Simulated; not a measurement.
**AlH3 (R-3c): Al_H, q = +2**

Aim: the structure, spin and electronic states of Al_H in AlH3 (R-3c) with charge +2. The model is a cell of 64 host atoms with 1 H taken out and 1 Al put in.

Method: plane-wave PAW DFT, r2SCAN; relaxation and single points of a defect supercell at fixed charge in a uniform background.

**1. Set-up**

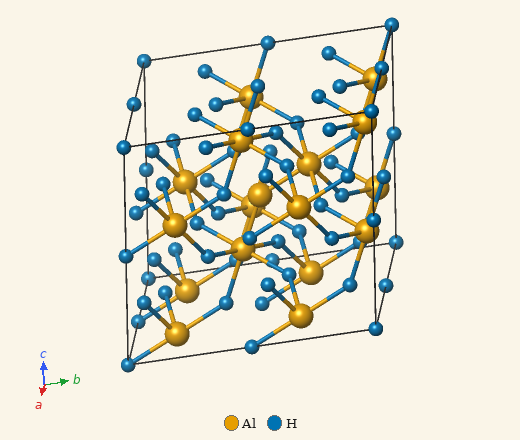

The starting structure, seen slightly off an axis (aluminium orange, hydrogen blue). Bonds to atoms that aren't drawn are left out. Some periodic images of atoms are drawn too.

The cell holds 64 atoms: 17 Al and 47 H. Cell: a = 9.364 Å, b = 9.364 Å, c = 9.364 Å, α = 56.5°, β = 56.5°, γ = 56.5°. It derives from AlH3 (space group R-3c). Nearest the centre at fractional (0.375, 0.561, 0.689): Al28 at 0.00 Å, Al25 at 1.71 Å, Al58 at 1.71 Å, H31 at 2.41 Å, H23 at 2.41 Å, H29 at 2.41 Å, H13 at 2.41 Å, H32 at 2.42 Å. The cell carries charge +2.

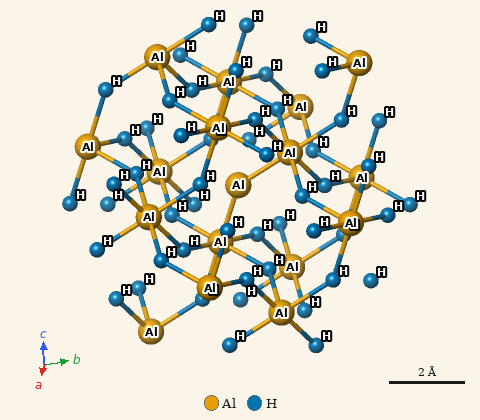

The atoms within 5 Å of the centre. Bonds to atoms that aren't drawn are left out.

Structure file:

```xyz
64
Lattice="4.4328 2.5593 7.8409 -4.4328 2.5593 7.8409 0.0000 -5.1186 7.8409" Properties=species:S:1:pos:R:3 pbc="T T T"
Al    0.0000    0.0000    5.8806
Al    0.0000    0.0000    0.0000
H    -0.8260    1.1286    4.9005
H     1.3904    0.1510    4.9005
H     0.5644    1.2796    6.8608
H    -1.3904   -0.1510    6.8608
H     0.8260   -1.1286    6.8608
H    -0.5644   -1.2796    4.9005
Al    0.0000   -2.5593    9.8011
Al    0.0000   -2.5593    3.9204
H    -0.8260   -1.4307    8.8210
H     1.3904   -2.4083    8.8210
H     0.5644   -1.2796   10.7812
H    -1.3904   -2.7103   10.7812
H     0.8260   -3.6879   10.7812
H    -0.5644   -3.8389    8.8210
Al   -2.2164    1.2796    9.8011
Al   -2.2164    1.2796    3.9204
H    -3.0424    2.4083    8.8210
H    -0.8260    1.4307    8.8210
H    -1.6520    2.5593   10.7812
H    -3.6068    1.1286   10.7812
H    -1.3904    0.1510   10.7812
H    -2.7808    0.0000    8.8210
Al   -2.2164   -1.2796   13.7215
Al   -2.2164   -1.2796    7.8409
H    -3.0424   -0.1510   12.7414
Al   -0.8260   -1.1286   12.7414
H    -1.6520    0.0000   14.7016
H    -3.6068   -1.4307   14.7016
H    -1.3904   -2.4083   14.7016
H    -2.7808   -2.5593   12.7414
Al    2.2164    1.2796    9.8011
Al    2.2164    1.2796    3.9204
H     1.3904    2.4083    8.8210
H     3.6068    1.4307    8.8210
H     2.7808    2.5593   10.7812
H     0.8260    1.1286   10.7812
H     3.0424    0.1510   10.7812
H     1.6520    0.0000    8.8210
Al    2.2164   -1.2796   13.7215
Al    2.2164   -1.2796    7.8409
H     1.3904   -0.1510   12.7414
H     3.6068   -1.1286   12.7414
H     2.7808    0.0000   14.7016
H     0.8260   -1.4307   14.7016
H     3.0424   -2.4083   14.7016
H     1.6520   -2.5593   12.7414
Al    0.0000    2.5593   13.7215
Al    0.0000    2.5593    7.8409
H    -0.8260    3.6879   12.7414
H     1.3904    2.7103   12.7414
H     0.5644    3.8389   14.7016
H    -1.3904    2.4083   14.7016
H     0.8260    1.4307   14.7016
H    -0.5644    1.2796   12.7414
Al    0.0000    0.0000   17.6419
Al    0.0000    0.0000   11.7613
H    -0.8260    1.1286   16.6618
H     1.3904    0.1510   16.6618
H     0.5644    1.2796   18.6220
H    -1.3904   -0.1510   18.6220
H     0.8260   -1.1286   18.6220
H    -0.5644   -1.2796   16.6618
```

Screening for the image-charge correction: ε∞ = (4.62, 4.62, 4.82), ε0 = (11.29, 11.29, 13.67), computed on the host (DFPT, PBEsol, on the r2SCAN cell), and a cell off the functional's own equilibrium shifts the ionic part.

The cell's shortest repeat is 8.9 Å.

**2. Relaxing the atoms, r2SCAN**

Random displacements of about 0.05 Å break the site symmetry at the start, so that the relaxation can reach a distorted minimum if there is one. Forces are taken at the zone centre alone. The cell holds 2 electrons fewer than the neutral one, with a uniform background that keeps it neutral on the whole.

Input file qp2.relax/input.yaml:

```yaml
crystal:
  lattice:
    - [2.21641367, 1.27964705, 3.92043063]
    - [-2.21641367, 1.27964705, 3.92043063]
    - [0.0, -2.55929405, 3.92043065]
  atoms:
    - { symbol: Al, position: [0.5, 0.5, 0.5] }
    - { symbol: Al, position: [0.0, 0.0, 0.0] }
    - { symbol: H, position: [0.37732822, 0.75, 0.12267178] }
    - { symbol: H, position: [0.75, 0.12267178, 0.37732822] }
    - { symbol: H, position: [0.87732822, 0.62267178, 0.25] }
    - { symbol: H, position: [0.25, 0.87732822, 0.62267178] }
    - { symbol: H, position: [0.62267178, 0.25, 0.87732822] }
    - { symbol: H, position: [0.12267178, 0.37732822, 0.75] }
  supercell: [2, 2, 2]
  defects: [{ substitution: { at: 27, symbol: Al } }]
total_charge: 2
basis:
  ecutwfc: 500
  xc_grid: 2
hamiltonian:
  xc: r2scan
kpoints:
  mp_grid: { grid: [1, 1, 1] }
scf:
  occupations: { method: fixed }
  max_iter: 100
output:
  forces: true
  charged_corrections:
    epsilon: [4.62, 4.62, 4.82]
    static_epsilon: [11.29, 11.29, 13.67]
relax:
  f_tol: 0.02
  max_steps: 80
  random_displacement: { amplitude: 0.05, seed: 7290 }
checkpoint:
  write: "../qp2.relax.run"
  compress: false
  write_wavefunctions: true
  write_every: 100000
```

Command:

```
dft run input.yaml --threads 2 --pin off --max-ram 3768MiB --backend cpu --events-out ev --progress --plain --runs-dir out
```

Numbers of over 12 decimals in the logs are rounded to 6 here.

Output:

```text
[... repeated set-up lines and file paths are left out, and long positions are rounded to six places ...]
Engine: dft, x86_64-unknown-linux-gnu
Pseudopotentials: kind: paw
Pseudopotential: Al, paw, valence charge 3, recommended cutoff 500 eV (meta_gga), Al.paw
Pseudopotential: H, paw, valence charge 1, recommended cutoff 500 eV (meta_gga), H.paw
Functional definition: r2SCAN
  parameter k0 = 0.174
  parameter k1 = 0.065
  parameter a1 = 4.9479
  exchange = r2scan_x(k0 = k0, k1 = k1, a1 = a1)
  correlation = r2scan_c
Crystal: 64 atoms, lattice volume = 533.723 Å³
Basis set: ecut = 500 eV, 13541 PW (Γ), exchange–correlation on 144×144×144 points (8 copies of the dense FFT grid, shifted against one another)
Bands: 112, of which v1, the nominal top of the filled ones, is band 48 counted from 1 (47 counted from 0)
Symmetry: 1 space group operations
k-points: 1
Non-local potential: Al, projectors of the file, l = 0: 2, l = 1: 2, l = 2: 1
Non-local potential: H, projectors of the file, l = 0: 2, l = 1: 1
PAW form: soft (Blöchl's): semilocal exchange-correlation on the pseudo side does not see the compensation charge
PAW frozen core: Al, regenerated for the run's functional (the file was generated under x = pbe(κ = 0.804, μ = 0.219515), c = pbe(β = 0.066725))
PAW one-centre angular grid: Al, 302 points (default); XC on 160 Gauss nodes
PAW one-centre angular grid: H, 302 points (default); XC on 160 Gauss nodes
Initial density: superposition of atomic densities (neutral atoms scaled as one to the charged cell's electrons: chi_scale 0, normalization atom), corrected by the library's trained network
Initial wavefunctions: pseudopotential atomic-orbital guess
Functional: x = r2scan, c = r2scan; τ floored in thin density (d = 2e-4 eV/Å³)
SCF iter   1: F=—  HF=-9929.289082 eV  |F-HF|=—  |Δ(HF+E_count)|=         —  Δρ=1.32e-2  dr2=2.38e0  dr2_τ=2.69e-1  ethr=1.77e-3  ⟨swp⟩=6.0  Hψ=381  notcnv=0  defer=61
preconditioner: auto → Resta (q_TF=auto, 2.050 Å⁻¹)  ε∞=2.7  [insulator: Δε(μ)=1.637 eV  Ē_g=12.224 eV  n_scr=70 (ndim 8)  ℏωp=15.7 eV  f_vac=0.000  ε∞_Penn≈2.7]
SCF iter   2: F=—  HF=-9929.086992 eV  |F-HF|=—  |Δ(HF+E_count)|=   2.02e-1  Δρ=6.70e-3  dr2=2.93e-1  dr2_τ=2.41e-3  ethr=1.77e-3  ⟨swp⟩=4.0  Hψ=173  notcnv=0  defer=62
SCF iter   3: F=—  HF=-9929.037775 eV  |F-HF|=—  |Δ(HF+E_count)|=   4.92e-2  Δρ=1.91e-3  dr2=2.13e-2  dr2_τ=2.78e-4  ethr=3.06e-4  ⟨swp⟩=3.0  Hψ=102  notcnv=0  defer=62
SCF iter   4: F=—  HF=-9929.037800 eV  |F-HF|=—  |Δ(HF+E_count)|=   2.57e-5  Δρ=3.61e-4  dr2=6.24e-4  dr2_τ=2.18e-5  ethr=2.22e-5  ⟨swp⟩=3.0  Hψ=102  notcnv=0  defer=62
SCF iter   5: F=—  HF=-9929.038218 eV  |F-HF|=—  |Δ(HF+E_count)|=   4.17e-4  Δρ=7.17e-5  dr2=4.87e-5  dr2_τ=6.44e-7  ethr=6.50e-7  ⟨swp⟩=2.0  Hψ=162  notcnv=0  defer=62
SCF iter   6: F=-9929.038214 eV  HF=-9929.038217 eV  |F-HF|=2.44e-6  |Δ(HF+E_count)|=   1.11e-6  Δρ=2.42e-5  dr2=5.65e-6  dr2_τ=6.52e-8  ethr=1.04e-8  ⟨swp⟩=5.0  Hψ=260  notcnv=0
SCF 1 converged in 6 iterations: F = -9929.038214 eV  dr2 = 5.65e-6
  greatest PAW one-centre occupation: 0.754 electrons in one spin orbital (limit 2), on the Al atom at site 27 (counted from 0), in its partial waves of l = 0
relax step   1: F+E_penalty+E_count = -9929.03821408 eV  Δ(F+E_penalty+E_count) = +0.000e0 eV  max|allowed force component| = 2.005e1 eV/Å  Δτ_max = 0.0000 Å  (6 SCF iters, dr2 threshold 1.00e-5 eV, accepted)
[... the SCF cycles and remarks between the steps are left out from here to the last step ...]
relax step   2: F+E_penalty+E_count = -9937.05368638 eV  Δ(F+E_penalty+E_count) = -8.015e0 eV  max|allowed force component| = 8.898e0 eV/Å  Δτ_max = 0.1949 Å  (5 SCF iters, dr2 threshold 1.00e-4 eV, accepted)
relax step   3: F+E_penalty+E_count = -9940.66266955 eV  Δ(F+E_penalty+E_count) = -3.609e0 eV  max|allowed force component| = 4.551e0 eV/Å  Δτ_max = 0.1948 Å  (5 SCF iters, dr2 threshold 1.00e-4 eV, accepted)
relax step   4: F+E_penalty+E_count = -9942.27674190 eV  Δ(F+E_penalty+E_count) = -1.614e0 eV  max|allowed force component| = 3.548e0 eV/Å  Δτ_max = 0.1949 Å  (5 SCF iters, dr2 threshold 1.00e-4 eV, accepted)
relax step   5: F+E_penalty+E_count = -9943.34926934 eV  Δ(F+E_penalty+E_count) = -1.073e0 eV  max|allowed force component| = 2.544e0 eV/Å  Δτ_max = 0.1950 Å  (5 SCF iters, dr2 threshold 1.00e-4 eV, accepted)
relax step   6: F+E_penalty+E_count = -9944.08230532 eV  Δ(F+E_penalty+E_count) = -7.330e-1 eV  max|allowed force component| = 1.450e0 eV/Å  Δτ_max = 0.1974 Å  (5 SCF iters, dr2 threshold 1.00e-4 eV, accepted)
relax step   7: F+E_penalty+E_count = -9944.61811549 eV  Δ(F+E_penalty+E_count) = -5.358e-1 eV  max|allowed force component| = 6.847e-1 eV/Å  Δτ_max = 0.2000 Å  (5 SCF iters, dr2 threshold 1.00e-4 eV, accepted)
relax step   8: F+E_penalty+E_count = -9944.89689980 eV  Δ(F+E_penalty+E_count) = -2.788e-1 eV  max|allowed force component| = 4.217e-1 eV/Å  Δτ_max = 0.1949 Å  (5 SCF iters, dr2 threshold 1.00e-4 eV, accepted)
relax step   9: F+E_penalty+E_count = -9945.07657556 eV  Δ(F+E_penalty+E_count) = -1.797e-1 eV  max|allowed force component| = 2.359e-1 eV/Å  Δτ_max = 0.2000 Å  (5 SCF iters, dr2 threshold 3.96e-5 eV, accepted)
relax step  10: F+E_penalty+E_count = -9945.10135968 eV  Δ(F+E_penalty+E_count) = -2.478e-2 eV  max|allowed force component| = 2.020e-1 eV/Å  Δτ_max = 0.1943 Å  (5 SCF iters, dr2 threshold 1.74e-5 eV, accepted)
relax step  11: F+E_penalty+E_count = -9945.13376176 eV  Δ(F+E_penalty+E_count) = -3.240e-2 eV  max|allowed force component| = 1.375e-1 eV/Å  Δτ_max = 0.0715 Å  (5 SCF iters, dr2 threshold 1.28e-5 eV, accepted)
relax step  12: F+E_penalty+E_count = -9945.05006455 eV  Δ(F+E_penalty+E_count) = +8.370e-2 eV  max|allowed force component| = 6.891e-1 eV/Å  Δτ_max = 0.1189 Å  (5 SCF iters, dr2 threshold 8.76e-6 eV, rejected (line search))
relax step  13: F+E_penalty+E_count = -9945.14361752 eV  Δ(F+E_penalty+E_count) = -9.856e-3 eV  max|allowed force component| = 4.067e-2 eV/Å  Δτ_max = 0.0262 Å  (6 SCF iters, accepted)
relax step  14: F+E_penalty+E_count = -9945.14455176 eV  Δ(F+E_penalty+E_count) = -9.342e-4 eV  max|allowed force component| = 2.185e-2 eV/Å  Δτ_max = 0.0125 Å  (5 SCF iters, accepted)
SCF iter   1: F=—  HF=-9945.144776 eV  |F-HF|=—  |Δ(HF+E_count)|=         —  Δρ=3.34e-4  dr2=4.49e-4  dr2_τ=2.16e-5  ethr=6.62e-6  ⟨swp⟩=4.0  Hψ=204  notcnv=0  defer=62
SCF iter   2: F=—  HF=-9945.144718 eV  |F-HF|=—  |Δ(HF+E_count)|=   5.74e-5  Δρ=1.80e-4  dr2=1.22e-4  dr2_τ=1.23e-6  ethr=4.68e-7  ⟨swp⟩=1.0  Hψ=120  notcnv=0  defer=57
SCF iter   3: F=—  HF=-9945.144717 eV  |F-HF|=—  |Δ(HF+E_count)|=   6.89e-7  Δρ=1.04e-5  dr2=5.58e-7  dr2_τ=1.10e-8  ethr=1.27e-7  ⟨swp⟩=2.0  Hψ=103  notcnv=0  defer=57
SCF iter   4: F=—  HF=-9945.144804 eV  |F-HF|=—  |Δ(HF+E_count)|=   8.62e-5  Δρ=2.75e-6  dr2=3.42e-8  dr2_τ=8.22e-10  ethr=1.04e-10  ⟨swp⟩=4.0  Hψ=259  notcnv=0
SCF iter   5: F=-9945.144804 eV  HF=-9945.144804 eV  |F-HF|=6.02e-10  |Δ(HF+E_count)|=   3.93e-8  Δρ=5.25e-7  dr2=1.52e-9  dr2_τ=3.37e-11  ethr=3.56e-11  ⟨swp⟩=1.0  Hψ=219  notcnv=0
SCF 15 converged in 5 iterations: F = -9945.144804 eV  dr2 = 1.52e-9
relax step  15: F+E_penalty+E_count = -9945.14480366 eV  Δ(F+E_penalty+E_count) = -2.519e-4 eV  max|allowed force component| = 5.201e-3 eV/Å  Δτ_max = 0.0045 Å  (5 SCF iters, accepted)
NSCF: frozen V_eff on 1 k-points
the band table was solved once a step of the walk had ended and its energy, with any forces and stress, was formed, with the checks that follow a solve (778 applications of the Hamiltonian). They found nothing against the state; [...]
iter 1 solved again at ethr=1.58e-12 eV; its pass at ethr=3.10e-3 eV (dr2=1.52e-9 eV) is discarded
SCF iter   1: F=—  HF=-9945.144804 eV  |F-HF|=—  |Δ(HF+E_count)|=         —  Δρ=5.25e-7  dr2=1.52e-9  dr2_τ=3.37e-11  ethr=1.58e-12  ⟨swp⟩=1.0  Hψ=312  notcnv=0
SCF iter   2: F=-9945.144804 eV  HF=-9945.144804 eV  |F-HF|=4.27e-10  |Δ(HF+E_count)|=  6.53e-10  Δρ=2.96e-7  dr2=3.54e-10  dr2_τ=9.14e-12  ethr=1.58e-12  ⟨swp⟩=2.0  Hψ=164  notcnv=0
SCF 16 converged in 2 iterations: F = -9945.144804 eV  dr2 = 3.54e-10
NSCF: frozen V_eff on 1 k-points
the band table was solved once a step of the walk had ended and its energy, with any forces and stress, was formed, with the checks that follow a solve (450 applications of the Hamiltonian). They found nothing against the state; [...]
SCF converged after 2 iterations
Free energy (F): -9945.144804 eV
Harris-Foulkes:  -9945.144804 eV  (|F-HF|=4.27e-10)
Internal energy: -9945.144804 eV  (E = F + TS)
E sigma→0 (E₀):  -9945.144804 eV
Fermi energy:    2.292478 eV
--- Per-component energies (eV) ---
  E_band       = -196.993318
  E_kinetic    = 1067.636027
  E_local      = -698.054304  (includes V_loc(G=0)·N_el)
  E_nonlocal   = 219.293573
  E_hartree    = 188.506647
  E_xc         = -1051.226482
  E_vxc        = -1119.391428  (∫ρ·V_xc dr)
  E_paw        = -8066.018494  (= ΣΔE_a)
  E_vpaw       = -89.091116  (= ΣTr[D̂ρ^β])
  E_aug_tail   = -0.022710  (compensation charges beyond the density's cutoff)
  E_vtau       = 45.623330  (kinetic-family band-sum trace: ∫τ·v_τ [+ j·A + Jᵃ·Aᵃ] dr)
  E_ewald      = -1604.237224
  E_core_change = -1.021837  (= ΣΔE_core)
  E_smearing   = -0.000000  (= −TS)
  E_closure    = 0.000000  (closes the sum)
  E_deformation_potential = 21.322750  (in the stress; not in F)
  Σ components = -9945.144804   (vs F -9945.144804, Δ=0.00e0)
--- Forces (eV/Å), atoms counted from 1 ---
  atom   1  Al     0.00006399     0.00191925     0.00221006
  atom   2  Al    -0.00338475     0.00036692    -0.00047051
  [... 10 atoms left out ...]
  atom  13  H     -0.00055183     0.00026430     0.00098491
  [... 9 atoms left out ...]
  atom  23  H      0.00121344     0.00089084    -0.00019505
  [... 1 atom left out ...]
  atom  25  Al    -0.00206529     0.00014806    -0.00285061
  [... 1 atom left out ...]
  atom  27  H      0.00022823     0.00069502     0.00018578
  atom  28  Al     0.00217142    -0.00326512     0.00519370
  atom  29  H      0.00019561     0.00063008    -0.00029727
  [... 1 atom left out ...]
  atom  31  H      0.00408934    -0.00099781    -0.00156414
  atom  32  H      0.00099163    -0.00157533    -0.00150159
  [... 10 atoms left out ...]
  atom  43  H      0.00116518     0.00155194    -0.00089471
  [... 14 atoms left out ...]
  atom  58  Al    -0.00162087     0.00172231    -0.00141416
  [... 6 atoms left out ...]
  max |Σ_I F_I| component: 4.00e-4 eV/Å
--- Charged-cell corrections in eV (Makov–Payne, q = +2.000 e, ε = [11.290, 11.290, 13.670]) ---
  F (periodic)     = -9945.144804  (uncorrected; the corrections below are reported, never added to it)
  E_corr1          = +0.852150  (monopole, q²α_M/2ε̄L, of the cell on which ε is isotropic)
  F Makov-Payne    = -9944.292654  (F + E_corr1; no measured alignment; for a localised charge, not one spread in a band: unchecked)
  no potential alignment in this run, which stands beside a crystal: run the host's input off dft write-host-input, and read the two finished runs by dft place-levels (neither reads a slab, a wire or a sheet, whose cell leaves a vacuum)
--- Band table (eV) ---
  k-point 0: bands = ["-7.9994", "-6.4034", "-5.6755", "-5.5677", [... 104 left out ...] "12.9291", "13.4356", "13.4679", "13.5649"]
--- Relaxed structure (15 steps of the walk, 14 accepted, 0 SCFs on fresh bases) ---
  F+E_penalty+E_count = -9945.14480366 eV   max|allowed force component| = 5.201e-3 eV/Å
  atoms:
    - { symbol: Al, position: [0.245490, 0.240029, 0.267008] }
    - { symbol: Al, position: [0.001863, -0.001178, 0.000829] }
    [... 10 atoms left out ...]
    - { symbol: H, position: [0.445916, 0.303749, 0.625072] }
    [... 9 atoms left out ...]
    - { symbol: H, position: [0.298567, 0.631472, 0.451818] }
    [... 1 atom left out ...]
    - { symbol: Al, position: [0.243597, 0.769281, 0.725495] }
    [... 1 atom left out ...]
    - { symbol: H, position: [0.199624, 0.882605, 0.532900] }
    - { symbol: Al, position: [0.402647, 0.422153, 0.872111] }
    - { symbol: H, position: [0.443464, 0.805536, 0.620776] }
    [... 1 atom left out ...]
    - { symbol: H, position: [0.316035, 0.612152, 0.942949] }
    - { symbol: H, position: [0.057666, 0.695615, 0.869180] }
    [... 10 atoms left out ...]
    - { symbol: H, position: [0.695547, 0.369666, 0.561115] }
    [... 14 atoms left out ...]
    - { symbol: Al, position: [0.493158, 0.502992, 0.506613] }
    [... 6 atoms left out ...]
```

It took 2.6 min on 2 threads of Intel Xeon Platinum 8259CL at 2.50GHz (Skylake/Cascade Lake), shared host; peak memory 0.85 GiB; 4.7 min of CPU time.

Step by step:

```csv
step,energy less that of the first step (eV),largest force component (eV/Å)
1,0.0000,20.0538
2,-8.0155,8.8980
3,-11.6245,4.5510
4,-13.2385,3.5475
5,-14.3111,2.5441
6,-15.0441,1.4504
7,-15.5799,0.6847
8,-15.8587,0.4217
9,-16.0384,0.2359
10,-16.0631,0.2020
11,-16.0955,0.1375
12,-16.0119,0.6891
13,-16.1054,0.0407
14,-16.1063,0.0218
15,-16.1066,0.0052
```

Relaxation step 12 was tried and not accepted.

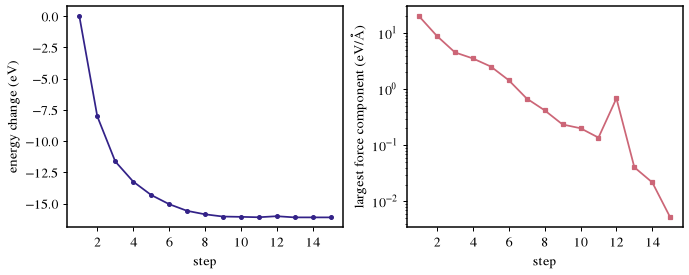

Energy and largest force along the relaxation.

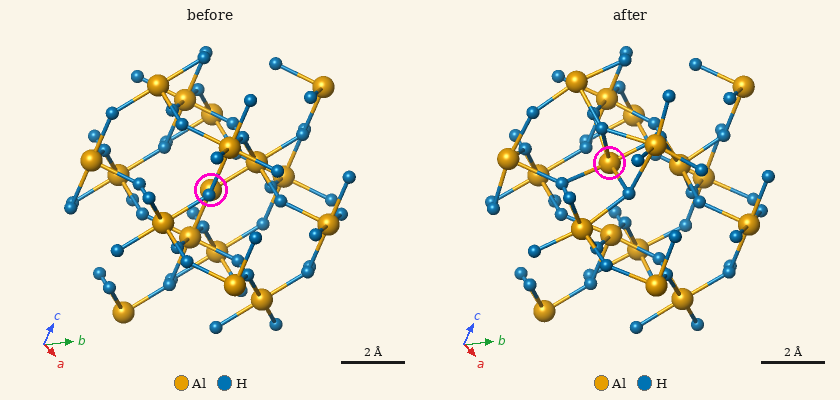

Before and after: the atoms that start within 5 Å of the centre. Al28, which moves most, is ringed if it is among them. Bonds to atoms that aren't drawn are left out.

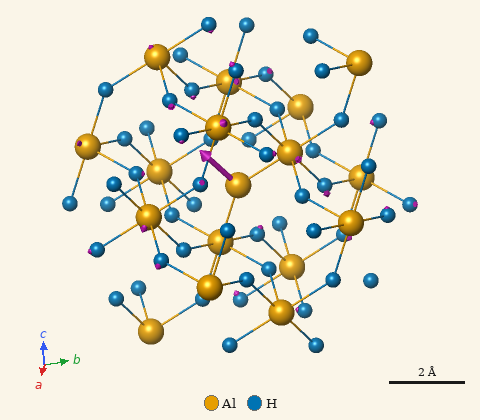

Displacements in the relaxation from the typed sites near the centre, scaled, the mean shift taken out; the longest in the cell stands for 1.53 Å. Bonds to atoms that aren't drawn are left out.

The atoms that moved most (Å, from the sites as typed, ahead of the random displacement, the mean shift of all atoms taken out):

```csv
atom,dx,dy,dz,length
Al28,0.737,-1.222,0.563,1.534
Al50,-0.045,-0.014,0.259,0.264
Al41,0.181,0.150,0.017,0.236
Al25,-0.116,0.161,-0.092,0.219
H27,0.012,0.196,-0.078,0.211
H5,-0.017,0.147,-0.142,0.205
H45,0.135,0.087,0.037,0.165
Al18,-0.135,0.031,-0.090,0.165
```

The largest force component ends at 0.0052 eV/Å, within the tolerance of 0.02 eV/Å. The energy fell by 16.11 eV, counted from the randomly displaced start.

Neighbours of Al28 at the end:

```csv
atom,distance (Å)
H48,1.754
H3,1.758
H46,1.808
H31,1.838
H5,1.944
Al25,2.580
Al50,2.646
H43,2.743
Al58,2.766
```

[end of part 1 of 2]

[Logs are printed without paths, hosts, clocks, repeated set-up lines and the standing remarks that a program may print on its own settings, such as how far it seeks lower states.]

[Hosts, paths, dates, database ids (printed as entryN), source tags and the programs' standing remarks are cut or masked in the printed files.]

[A defect's name tells the site on which it was built; relaxed atoms can leave that site.]

[For some hosts the program warned that the k-mesh of the response run may be too coarse for force constants and the static dielectric constant; such warnings are not shown here.]
